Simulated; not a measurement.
# Single-point calculation of TaOF

TaOF (P-6m2, 3 atoms in the cell), computed with DFT PBE, scalar-relativistic, plane waves, PAW, no spin polarisation.

The structure was made by a generator, so it may or may not be a known phase.

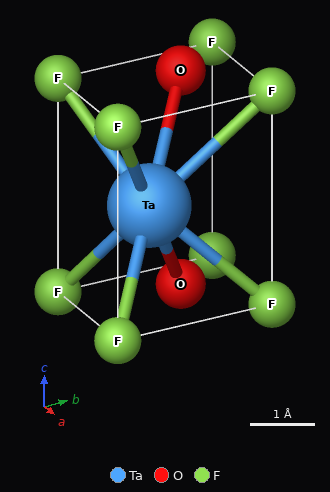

Fig. 1: The structure as given in the input (ball-and-stick view of the cell of the calculation, seen slightly off an axis).

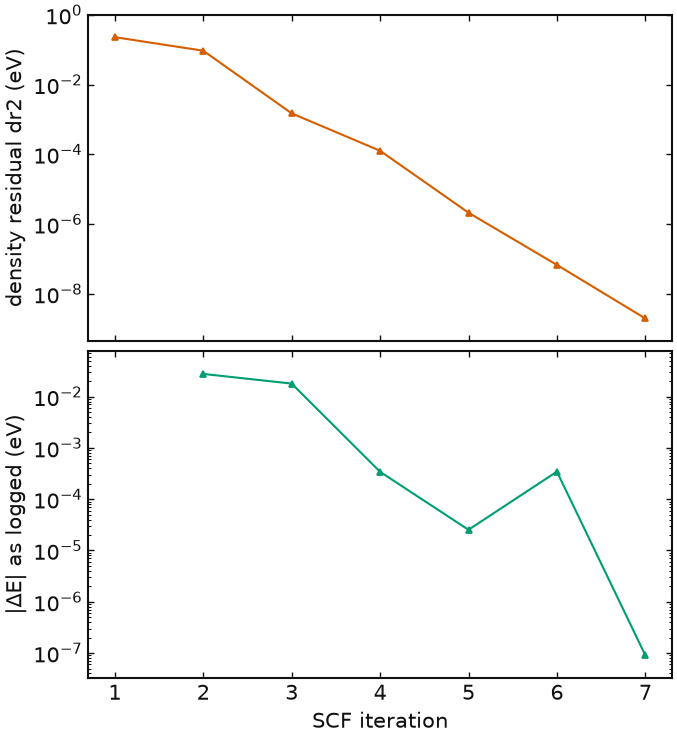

Fig. 2: Convergence of the self-consistent field: density residual dr2 and size of the energy change against the SCF iteration. The residual falls at every step.

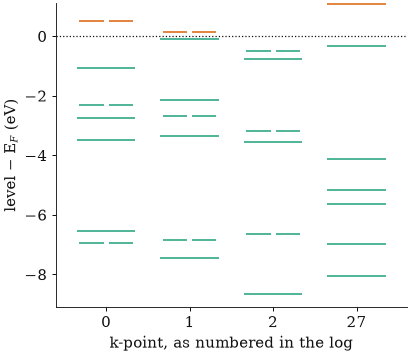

Fig. 3: Kohn–Sham levels near the Fermi level (dotted) at the few k-points that the log prints; levels within 0.02 eV of each other stand side by side. The system is metallic on the full mesh.

The input and output of the run follow.

Input file:
```yaml
crystal:
  lattice:
    - [3.4541313, 0.0, 0.0]
    - [-1.72706565, 2.99136546, 0.0]
    - [0.0, 0.0, 3.42961988]
  atoms:
    - { symbol: Ta, position: [0.66666667, 0.33333333, 0.5] }
    - { symbol: O, position: [0.33333333, 0.66666667, 0.0] }
    - { symbol: F, position: [0.0, 0.0, 0.0] }
basis:
  ecutwfc: 420
kpoints:
  mp_grid: { grid: [6, 6, 6] }
hamiltonian:
  xc: pbe
scf:
  occupations: { method: gaussian, width: 0.1 }
  lower_state_search: "off"
output:
  forces: true
  stress: true
  eigenvalues: true
```

Run as:
```bash
dft run input.yaml --threads 1 --pin off --max-ram 2560MiB --backend cpu --events-out ev --progress --plain --runs-dir out
```

What the program printed:
```
Engine: dft, x86_64-unknown-linux-gnu
Pseudopotentials: kind: paw
Pseudopotential: Ta, paw, valence charge 13, recommended cutoff 420 eV (normal), Ta.paw
Pseudopotential: O, paw, valence charge 6, recommended cutoff 420 eV (normal), O.paw
Pseudopotential: F, paw, valence charge 7, recommended cutoff 420 eV (normal), F.paw
Functional definition: PBE
  parameter kappa = 0.804
  parameter beta = 0.06672455060314922
  exchange = pbe_x(kappa = kappa, mu = beta*pi^2/3)
  correlation = pbe_c(beta = beta)
Crystal: 3 atoms, lattice volume = 35.437 Å³
Basis set: ecut = 420 eV, 671 PW (Γ), exchange–correlation on 48×48×48 points (8 copies of the dense FFT grid, shifted against one another)
Bands: 17, of which v1, the nominal top of the filled ones, is band 13 counted from 1 (12 counted from 0)
Symmetry: 12 space group operations
Space group: P-6m2 (ITA 187), of the structure as read, at distance tolerance 3.3e-5 Å
k-points: 28 of 216 (time reversal used)
Non-local potential: Ta, projectors of the file, l = 0: 3, l = 1: 2, l = 2: 2, l = 3: 1
Non-local potential: O, projectors of the file, l = 0: 2, l = 1: 2, l = 2: 1
Non-local potential: F, projectors of the file, l = 0: 2, l = 1: 2, l = 2: 1
PAW form: soft (Blöchl's): semilocal exchange-correlation on the pseudo side does not see the compensation charge
PAW one-centre angular grid: Ta, 590 points (default); XC on 64 Gauss nodes
PAW one-centre angular grid: O, 110 points (default); XC on 64 Gauss nodes
PAW one-centre angular grid: F, 110 points (default); XC on 64 Gauss nodes
Initial density: superposition of atomic densities (neutral atoms: chi_scale 0, normalization atom), corrected by the library's trained network
Initial wavefunctions: pseudopotential atomic-orbital guess
Functional: x = pbe(κ = 0.804, μ = 0.2195149727645171), c = pbe(β = 0.06672455060314922)
SCF iter   1: F=—  HF=-11302.353316 eV  |F-HF|=—  |Δ(HF+E_count)|=         —  Δρ=2.44e-2  dr2=2.28e-1  ethr=1.77e-3  ⟨swp⟩=5.4  Hψ=2048  notcnv=0
preconditioner: auto → none  [metal: Δε(μ)=0.034 eV  Ē_g=9.667 eV  σ=0.100 eV  W_gap=0.19  n_scr=8 (ndim 8)  ℏωp=26.5 eV  f_vac=0.000  D(μ)=4.07/eV (n_scr^D=58)  sad-step TF]
SCF iter   2: F=—  HF=-11302.325690 eV  |F-HF|=—  |Δ(HF+E_count)|=   2.76e-2  Δρ=1.37e-2  dr2=9.31e-2  ethr=8.76e-4  ⟨swp⟩=1.1  Hψ=705  notcnv=0
SCF iter   3: F=—  HF=-11302.307831 eV  |F-HF|=—  |Δ(HF+E_count)|=   1.79e-2  Δρ=1.94e-3  dr2=1.49e-3  ethr=3.58e-4  ⟨swp⟩=2.1  Hψ=625  notcnv=0
SCF iter   4: F=—  HF=-11302.307490 eV  |F-HF|=—  |Δ(HF+E_count)|=   3.41e-4  Δρ=6.66e-4  dr2=1.26e-4  ethr=5.73e-6  ⟨swp⟩=2.2  Hψ=885  notcnv=0  defer=2
SCF iter   5: F=—  HF=-11302.307465 eV  |F-HF|=—  |Δ(HF+E_count)|=   2.53e-5  Δρ=1.18e-4  dr2=2.11e-6  ethr=4.83e-7  ⟨swp⟩=2.5  Hψ=799  notcnv=0  defer=2
SCF iter   6: F=—  HF=-11302.307121 eV  |F-HF|=—  |Δ(HF+E_count)|=   3.44e-4  Δρ=2.60e-5  dr2=6.73e-8  ethr=3.85e-10  ⟨swp⟩=3.7  Hψ=2120  notcnv=0
SCF iter   7: F=-11302.307121 eV  HF=-11302.307121 eV  |F-HF|=2.25e-9  |Δ(HF+E_count)|=   9.07e-8  Δρ=4.10e-6  dr2=1.96e-9  ethr=2.59e-10  ⟨swp⟩=2.1  Hψ=1622  notcnv=0
SCF 1 converged in 7 iterations: F = -11302.307121 eV  dr2 = 1.96e-9
  greatest PAW one-centre occupation: 0.999 electrons in one spin orbital (limit 2), on the Ta atom at site 0 (counted from 0), in its partial waves of l = 0
SCF converged after 7 iterations
Free energy (F): -11302.307121 eV
Harris-Foulkes:  -11302.307121 eV  (|F-HF|=2.25e-9)
Internal energy: -11302.286541 eV  (E = F + TS)
E sigma→0 (E₀):  -11302.296831 eV
Entropy (-TS):   -0.020580 eV (-6.860 meV/atom)
Fermi energy:    13.751764 eV
--- Per-component energies (eV) ---
  E_band       = -149.976402
  E_kinetic    = 739.737511
  E_local      = -1331.157496  (includes V_loc(G=0)·N_el)
  E_nonlocal   = 133.985804
  E_hartree    = 456.874049
  E_xc         = -368.203156
  E_vxc        = -395.530492  (∫ρ·V_xc dr)
  E_paw        = -8752.062353  (= ΣΔE_a)
  E_vpaw       = -210.765285  (= ΣTr[D̂ρ^β])
  E_aug_tail   = 0.004507  (compensation charges beyond the density's cutoff)
  E_ewald      = -2181.465407
  E_smearing   = -0.020580  (= −TS)
  E_closure    = 0.000000  (closes the sum)
  Σ components = -11302.307121   (vs F -11302.307121, Δ=0.00e0)
--- Forces (eV/Å), atoms counted from 1 ---
  atom   1  Ta     0.00000000     0.00000000     0.00000000
  atom   2  O      0.00000000     0.00000000     0.00000000
  atom   3  F      0.00000000    -0.00000000    -0.00000000
  max |Σ_I F_I| component: 1.39e-16 eV/Å
--- Stress (GPa, compression-positive) ---
       16.230692      -0.000000      -0.000000
        0.000000      16.230692      -0.000000
       -0.000000      -0.000000     -54.499615
  P = ⅓ Tr σ = -7.3461 GPa (-73.461 kbar)
--- Band table (eV; the first three rows and the last of 28) ---
  k-point 0: bands = ["-56.5164", "-22.8562", "-22.7267", "-22.7267", "-11.0557", "-3.9613", "6.8018", "6.8018", "7.2148", "10.2520", "11.0027", "11.4306", "11.4306", "12.6709", "14.2688", "14.2688", "14.9008"]
  k-point 1: bands = ["-56.5154", "-22.8921", "-22.7241", "-22.7241", "-11.0018", "-3.9118", "6.2922", "6.9023", "6.9023", "10.4061", "11.0869", "11.0869", "11.6086", "13.6605", "13.8949", "13.8949", "15.3747"]
  k-point 2: bands = ["-56.5134", "-22.9630", "-22.7188", "-22.7188", "-10.8941", "-3.8068", "5.0878", "7.1181", "7.1181", "10.1996", "10.5662", "10.5662", "12.9753", "13.2552", "13.2552", "16.0487", "16.0487"]
  k-point 27: bands = ["-56.5049", "-22.9514", "-22.8268", "-22.8268", "-10.4921", "-4.8901", "5.7086", "6.7848", "8.1272", "8.6022", "9.6345", "13.4287", "14.8433", "15.1331", "15.3413", "15.6139", "15.8592"]
```

Key numbers:

- outcome: converged
- space group (tolerance 0.01 Å): P-6m2 (187)
- electrons treated: 26
- free energy: −11302.3071 eV
- Fermi energy: 13.752 eV
- gap on the k-point mesh: none (metallic)
- pressure: −7.35 GPa
- largest force (length of the vector): under 0.001 eV/Å
- hardware: 1 thread of Intel Xeon (Granite Rapids), 192 GiB of memory available, shared host
- wall time: 1 s
- peak memory: 0.35 GiB

Remarks:

Spin–orbit coupling is left out, which matters for Ta.
